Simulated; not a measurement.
## Geometry relaxation, with input and output: PbO (part 1 of 2)

PbO (slab, 8 atoms in the cell), computed with DFT PBE+D3(BJ), scalar-relativistic, plane waves, PAW, no spin polarisation.

The structure derives from an entry of the Crystallography Open Database. It belongs to a series of runs on one base structure; here: clean surface, atoms relaxed.

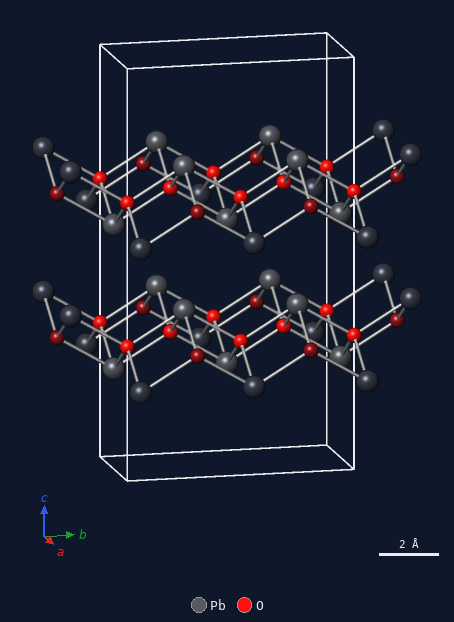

The structure as given in the input (ball-and-stick view of the 1 × 2 repeat of the cell, with the vacuum cut short, seen slightly off an axis; neighbours outside the cell are drawn fainter). An atom can appear more than once, as a periodic image.

Input:
```yaml
crystal:
  lattice:
    - [3.9744, 0.0, 0.0]
    - [0.0, 3.9744, 0.0]
    - [0.0, 0.0, 27.383344258]
  atoms:
    - { symbol: Pb, position: [0.5, 0.0, 0.3651854903] }
    - { symbol: O, position: [0.0, 0.0, 0.4083019278] }
    - { symbol: O, position: [0.5, 0.5, 0.4083019278] }
    - { symbol: Pb, position: [0.0, 0.5, 0.4514183561] }
    - { symbol: Pb, position: [0.5, 0.0, 0.5485816439] }
    - { symbol: O, position: [0.0, 0.0, 0.5916980722] }
    - { symbol: O, position: [0.5, 0.5, 0.5916980722] }
    - { symbol: Pb, position: [0.0, 0.5, 0.6348145097] }
basis:
  ecutwfc: 420.0
  fft_grid_basis: typed
kpoints:
  mp_grid: { grid: [7, 7, 1] }
hamiltonian:
  xc: pbe
  dispersion: d3bj
  pseudopotentials: { kind: paw }
scf:
  occupations: { method: gaussian, width: 0.05 }
output:
  forces: true
  eigenvalues: true
efield:
  axis: 3
  dipole_correction: true
  ramp_width: 0.04
relax:
  adjacent_minimum: "off"
  f_tol: 0.04
  max_steps: 40
```

Run on 1 thread of Arm Neoverse V2, 112 GiB of memory available, shared host.

Command:
```bash
dft run input.yaml --threads 1 --pin off --max-ram 2211MiB --backend cpu --events-out ev --progress --plain --runs-dir out
```

What the program printed:
```
Engine: dft, aarch64-unknown-linux-gnu
Pseudopotentials: kind: paw
Pseudopotential: Pb, paw, valence charge 14, recommended cutoff 420 eV (normal), Pb.paw
Pseudopotential: O, paw, valence charge 6, recommended cutoff 420 eV (normal), O.paw
Functional definition: PBE
  parameter kappa = 0.804
  parameter beta = 0.06672455060314922
  exchange = pbe_x(kappa = kappa, mu = beta*pi^2/3)
  correlation = pbe_c(beta = beta)
Crystal: 8 atoms, lattice volume = 432.543 Å³
Basis set: ecut = 420 eV, 8483 PW (Γ), exchange–correlation on 54×54×384 points (8 copies of the dense FFT grid, shifted against one another)
Bands: 48, of which v1, the nominal top of the filled ones, is band 40 counted from 1 (39 counted from 0)
Symmetry: 8 space group operations
k-points: 10 of 49
Non-local potential: Pb, projectors of the file, l = 0: 2, l = 1: 2, l = 2: 2, l = 3: 2
Non-local potential: O, projectors of the file, l = 0: 2, l = 1: 2, l = 2: 1
PAW form: soft (Blöchl's): semilocal exchange-correlation on the pseudo side does not see the compensation charge
PAW one-centre angular grid: Pb, 590 points (default); XC on 64 Gauss nodes
PAW one-centre angular grid: O, 110 points (default); XC on 64 Gauss nodes
Initial density: superposition of atomic densities (neutral atoms: chi_scale 0, normalization atom), corrected by the library's trained network
Initial wavefunctions: pseudopotential atomic-orbital guess
Functional: x = pbe(κ = 0.804, μ = 0.2195149727645171), c = pbe(β = 0.06672455060314922)
SCF iter   1: F=—  HF=-49895.576208 eV  |F-HF|=—  |Δ(HF+E_count)|=         —  Δρ=1.14e-3  dr2=9.01e-3  ethr=1.77e-3  p=0.000 e·Å  D=6.09e-14 V/Å  ΔV_dip=-0.00 eV  dr2_dipole=1.40e-9  V_vac-E_F(+/−)=3.26/3.26 eV  ⟨swp⟩=11.0  Hψ=2504  notcnv=0
efield: sawtooth ramp at fractional position 0.9800 (placed from the atoms, in the widest stretch of the axis that holds none; the zero of the levels goes with the place), width 0.0400; the density the first Hamiltonian is built on has a dipole p = 0.000 e·Å; the dipole correction subtracts the counter field D = 6.09e-14 V/Å, which shifts the + side's vacuum level by -0.00 eV against the − side's; the planar-averaged density in the ramp window peaks in size at 2.9e-6 e/Å³
preconditioner: auto → Resta (q_TF=auto, 2.059 Å⁻¹)  ε∞=2.1  [insulator: Δε(μ)=2.186 eV  Ē_g=14.970 eV  σ=0.050 eV  W_gap=1.00  n_scr=60 (ndim 8)  ℏωp=16.0 eV  f_vac=0.615  D(μ)=0.00/eV (n_scr^D=0)  ε∞_Penn≈2.1  vacuum switching on, ρ_ref=1.6e-2 e/Å³]
SCF iter   2: F=—  HF=-49895.580847 eV  |F-HF|=—  |Δ(HF+E_count)|=   4.64e-3  Δρ=6.09e-4  dr2=1.51e-3  ethr=1.13e-5  p=0.000 e·Å  D=1.04e-5 V/Å  ΔV_dip=-0.00 eV  dr2_dipole=4.54e-10  V_vac-E_F(+/−)=3.20/3.20 eV  ⟨swp⟩=2.6  Hψ=1018  notcnv=0  defer=28
SCF iter   3: F=—  HF=-49895.581834 eV  |F-HF|=—  |Δ(HF+E_count)|=   9.87e-4  Δρ=3.71e-4  dr2=4.41e-4  ethr=1.89e-6  p=0.000 e·Å  D=1.62e-6 V/Å  ΔV_dip=-0.00 eV  dr2_dipole=3.33e-9  V_vac-E_F(+/−)=3.20/3.20 eV  ⟨swp⟩=2.6  Hψ=848  notcnv=0  defer=28
SCF iter   4: F=—  HF=-49895.582341 eV  |F-HF|=—  |Δ(HF+E_count)|=   5.07e-4  Δρ=1.86e-4  dr2=1.52e-4  ethr=5.51e-7  p=-0.000 e·Å  D=-1.26e-5 V/Å  ΔV_dip=0.00 eV  dr2_dipole=1.99e-8  V_vac-E_F(+/−)=3.20/3.20 eV  ⟨swp⟩=2.8  Hψ=939  notcnv=0  defer=28
iter 5 did not close the SCF: its close was put off for the readings that it lacked (scf_convergence_deferred on its scf_iter line)
SCF iter   5: F=-49895.582362 eV  HF=-49895.582365 eV  |F-HF|=2.58e-6  |Δ(HF+E_count)|=   2.39e-5  Δρ=4.12e-5  dr2=1.13e-5  ethr=1.90e-7  p=0.000 e·Å  D=9.20e-6 V/Å  ΔV_dip=-0.00 eV  dr2_dipole=6.84e-9  V_vac-E_F(+/−)=3.20/3.20 eV  ⟨swp⟩=2.1  Hψ=604  notcnv=0  defer=28
SCF iter   6: F=-49895.582369 eV  HF=-49895.582367 eV  |F-HF|=1.97e-6  |Δ(HF+E_count)|=   1.94e-6  Δρ=1.39e-5  dr2=7.18e-7  ethr=1.41e-8  p=-0.000 e·Å  D=-5.59e-6 V/Å  ΔV_dip=0.00 eV  dr2_dipole=2.21e-9  V_vac-E_F(+/−)=3.20/3.20 eV  ⟨swp⟩=13.7  Hψ=2516  notcnv=0
SCF 1 converged in 6 iterations: F = -49895.582369 eV  dr2 = 7.18e-7
  greatest PAW one-centre occupation: 0.983 electrons in one spin orbital (limit 2), on the Pb atom at site 0 (counted from 0), in its partial waves of l = 2
relax step   1: F+E_penalty+E_count = -49895.58236873 eV  Δ(F+E_penalty+E_count) = +0.000e0 eV  max|allowed force component| = 5.834e-1 eV/Å  Δτ_max = 0.0000 Å  (6 SCF iters, dr2 threshold 4.00e-5 eV, accepted)
Initial density: handed on by an earlier stage of this run
Initial wavefunctions: those handed on with the density
iter 1 solved again at ethr=2.20e-4 eV; its pass at ethr=3.10e-3 eV (dr2=1.76e-1 eV) is discarded
SCF iter   1: F=—  HF=-49895.615282 eV  |F-HF|=—  |Δ(HF+E_count)|=         —  Δρ=5.45e-3  dr2=1.77e-1  ethr=2.20e-4  p=-0.000 e·Å  D=-5.59e-6 V/Å  ΔV_dip=0.00 eV  dr2_dipole=5.88e-9  V_vac-E_F(+/−)=3.31/3.31 eV  ⟨swp⟩=1.7  Hψ=2100  notcnv=0  defer=21
efield: sawtooth ramp at fractional position 0.9800 (handed on by an earlier solve), width 0.0400; the density the first Hamiltonian is built on has a dipole p = -0.000 e·Å; the dipole correction subtracts the counter field D = -5.59e-6 V/Å, which shifts the + side's vacuum level by +0.00 eV against the − side's; the planar-averaged density in the ramp window peaks in size at 2.1e-6 e/Å³
preconditioner: auto → Resta (q_TF=auto, 2.059 Å⁻¹)  ε∞=2.2  [insulator: Δε(μ)=2.092 eV  Ē_g=14.739 eV  σ=0.050 eV  W_gap=1.00  n_scr=60 (ndim 8)  ℏωp=16.0 eV  f_vac=0.600  D(μ)=0.00/eV (n_scr^D=0)  ε∞_Penn≈2.2  vacuum switching on, ρ_ref=1.6e-2 e/Å³]
SCF iter   2: F=—  HF=-49895.572033 eV  |F-HF|=—  |Δ(HF+E_count)|=   4.32e-2  Δρ=2.94e-3  dr2=3.18e-2  ethr=2.20e-4  p=0.000 e·Å  D=1.08e-5 V/Å  ΔV_dip=-0.00 eV  dr2_dipole=4.24e-9  V_vac-E_F(+/−)=3.32/3.32 eV  ⟨swp⟩=3.2  Hψ=643  notcnv=0  defer=21
SCF iter   3: F=—  HF=-49895.570021 eV  |F-HF|=—  |Δ(HF+E_count)|=   2.01e-3  Δρ=1.74e-3  dr2=1.54e-2  ethr=3.97e-5  p=-0.000 e·Å  D=-1.55e-5 V/Å  ΔV_dip=0.00 eV  dr2_dipole=2.81e-8  V_vac-E_F(+/−)=3.21/3.21 eV  ⟨swp⟩=2.0  Hψ=904  notcnv=0  defer=21
SCF iter   4: F=—  HF=-49895.568173 eV  |F-HF|=—  |Δ(HF+E_count)|=   1.85e-3  Δρ=6.74e-4  dr2=1.76e-3  ethr=1.93e-5  p=0.000 e·Å  D=1.20e-5 V/Å  ΔV_dip=-0.00 eV  dr2_dipole=5.66e-9  V_vac-E_F(+/−)=3.21/3.21 eV  ⟨swp⟩=2.0  Hψ=625  notcnv=0  defer=28
SCF iter   5: F=—  HF=-49895.568203 eV  |F-HF|=—  |Δ(HF+E_count)|=   2.92e-5  Δρ=2.41e-4  dr2=3.81e-4  ethr=2.20e-6  p=-0.000 e·Å  D=-6.89e-7 V/Å  ΔV_dip=0.00 eV  dr2_dipole=2.18e-9  V_vac-E_F(+/−)=3.24/3.24 eV  ⟨swp⟩=2.2  Hψ=693  notcnv=0  defer=28
SCF iter   6: F=-49895.568192 eV  HF=-49895.568185 eV  |F-HF|=7.00e-6  |Δ(HF+E_count)|=   1.77e-5  Δρ=6.25e-5  dr2=1.28e-5  ethr=2.66e-8  p=0.000 e·Å  D=5.22e-6 V/Å  ΔV_dip=-0.00 eV  dr2_dipole=1.79e-10  V_vac-E_F(+/−)=3.22/3.22 eV  ⟨swp⟩=13.7  Hψ=2708  notcnv=0
SCF 2 converged in 6 iterations: F = -49895.568192 eV  dr2 = 1.28e-5
relax step   2: F+E_penalty+E_count = -49895.56819189 eV  Δ(F+E_penalty+E_count) = +1.418e-2 eV  max|allowed force component| = 6.769e-1 eV/Å  Δτ_max = 0.1566 Å  (6 SCF iters, dr2 threshold 2.13e-5 eV, rejected (line search))
SCF iter   1: F=—  HF=-49895.638452 eV  |F-HF|=—  |Δ(HF+E_count)|=         —  Δρ=2.91e-3  dr2=4.67e-2  ethr=5.58e-4  p=0.000 e·Å  D=5.22e-6 V/Å  ΔV_dip=-0.00 eV  dr2_dipole=1.08e-9  V_vac-E_F(+/−)=3.15/3.15 eV  ⟨swp⟩=4.3  Hψ=1316  notcnv=0  defer=28
efield: sawtooth ramp at fractional position 0.9800 (handed on by an earlier solve), width 0.0400; the density the first Hamiltonian is built on has a dipole p = 0.000 e·Å; the dipole correction subtracts the counter field D = 5.22e-6 V/Å, which shifts the + side's vacuum level by -0.00 eV against the − side's; the planar-averaged density in the ramp window peaks in size at 3.4e-6 e/Å³
preconditioner: auto → Resta (q_TF=auto, 2.059 Å⁻¹)  ε∞=2.1  [insulator: Δε(μ)=2.131 eV  Ē_g=14.902 eV  σ=0.050 eV  W_gap=1.00  n_scr=60 (ndim 8)  ℏωp=16.0 eV  f_vac=0.609  D(μ)=0.00/eV (n_scr^D=0)  ε∞_Penn≈2.1  vacuum switching on, ρ_ref=1.6e-2 e/Å³]
SCF iter   2: F=—  HF=-49895.624975 eV  |F-HF|=—  |Δ(HF+E_count)|=   1.35e-2  Δρ=1.45e-3  dr2=7.52e-3  ethr=5.83e-5  p=-0.000 e·Å  D=-1.97e-6 V/Å  ΔV_dip=0.00 eV  dr2_dipole=5.78e-10  V_vac-E_F(+/−)=3.17/3.17 eV  ⟨swp⟩=2.6  Hψ=872  notcnv=0  defer=28
SCF iter   3: F=—  HF=-49895.623664 eV  |F-HF|=—  |Δ(HF+E_count)|=   1.31e-3  Δρ=5.10e-4  dr2=1.26e-3  ethr=9.40e-6  p=0.000 e·Å  D=9.38e-6 V/Å  ΔV_dip=-0.00 eV  dr2_dipole=4.78e-9  V_vac-E_F(+/−)=3.21/3.21 eV  ⟨swp⟩=2.1  Hψ=847  notcnv=0  defer=28
SCF iter   4: F=—  HF=-49895.623605 eV  |F-HF|=—  |Δ(HF+E_count)|=   5.91e-5  Δρ=2.92e-4  dr2=3.81e-4  ethr=1.57e-6  p=-0.000 e·Å  D=-6.20e-6 V/Å  ΔV_dip=0.00 eV  dr2_dipole=4.35e-9  V_vac-E_F(+/−)=3.21/3.21 eV  ⟨swp⟩=3.0  Hψ=922  notcnv=0  defer=28
SCF iter   5: F=—  HF=-49895.623572 eV  |F-HF|=—  |Δ(HF+E_count)|=   3.27e-5  Δρ=8.57e-5  dr2=6.05e-5  ethr=4.76e-7  p=0.000 e·Å  D=4.41e-6 V/Å  ΔV_dip=-0.00 eV  dr2_dipole=9.71e-10  V_vac-E_F(+/−)=3.20/3.20 eV  ⟨swp⟩=2.0  Hψ=579  notcnv=0  defer=28
SCF iter   6: F=—  HF=-49895.623788 eV  |F-HF|=—  |Δ(HF+E_count)|=   2.16e-4  Δρ=2.42e-5  dr2=1.79e-6  ethr=7.57e-8  p=0.000 e·Å  D=4.82e-7 V/Å  ΔV_dip=-0.00 eV  dr2_dipole=4.13e-11  V_vac-E_F(+/−)=3.21/3.21 eV  ⟨swp⟩=2.0  Hψ=570  notcnv=0  defer=30
SCF iter   7: F=—  HF=-49895.623790 eV  |F-HF|=—  |Δ(HF+E_count)|=   1.81e-6  Δρ=8.07e-6  dr2=2.45e-7  ethr=2.24e-9  p=0.000 e·Å  D=2.87e-6 V/Å  ΔV_dip=-0.00 eV  dr2_dipole=2.84e-10  V_vac-E_F(+/−)=3.21/3.21 eV  ⟨swp⟩=2.0  Hψ=738  notcnv=0  defer=30
iter 8 did not close the SCF: its close was put off until two iterations running show no level that it waits for move by more than its bar (scf_convergence_deferred on its scf_iter line)
SCF iter   8: F=-49895.623790 eV  HF=-49895.623790 eV  |F-HF|=1.96e-8  |Δ(HF+E_count)|=   2.73e-7  Δρ=2.70e-6  dr2=4.24e-8  ethr=1.25e-10  p=-0.000 e·Å  D=-2.76e-6 V/Å  ΔV_dip=0.00 eV  dr2_dipole=1.39e-9  V_vac-E_F(+/−)=3.21/3.21 eV  ⟨swp⟩=14.7  Hψ=2470  notcnv=0
iter 9 did not close the SCF: its close was put off until two iterations running show no level that it waits for move by more than its bar (scf_convergence_deferred on its scf_iter line)
SCF iter   9: F=-49895.623790 eV  HF=-49895.623790 eV  |F-HF|=2.87e-8  |Δ(HF+E_count)|=   1.12e-8  Δρ=2.33e-6  dr2=3.33e-8  ethr=5.30e-11  p=0.000 e·Å  D=5.12e-6 V/Å  ΔV_dip=-0.00 eV  dr2_dipole=1.44e-9  V_vac-E_F(+/−)=3.21/3.21 eV  ⟨swp⟩=3.7  Hψ=1747  notcnv=0
SCF iter  10: F=-49895.623790 eV  HF=-49895.623790 eV  |F-HF|=4.06e-9  |Δ(HF+E_count)|=   2.47e-9  Δρ=9.22e-7  dr2=5.32e-9  ethr=4.16e-11  p=0.000 e·Å  D=2.59e-6 V/Å  ΔV_dip=-0.00 eV  dr2_dipole=2.03e-10  V_vac-E_F(+/−)=3.21/3.21 eV  ⟨swp⟩=3.8  Hψ=1523  notcnv=0
SCF 3 converged in 10 iterations: F = -49895.623790 eV  dr2 = 5.32e-9
relax step   3: F+E_penalty+E_count = -49895.62378981 eV  Δ(F+E_penalty+E_count) = -4.142e-2 eV  max|allowed force component| = 3.119e-2 eV/Å  Δτ_max = 0.0755 Å  (10 SCF iters, accepted)
```

Cost: the PBE+D3(BJ) relaxation behind this (8 atoms in its input) took 99 s (wall time) on one thread of Arm Neoverse V2. The machine was shared, so the time is rough. The program was a development build.
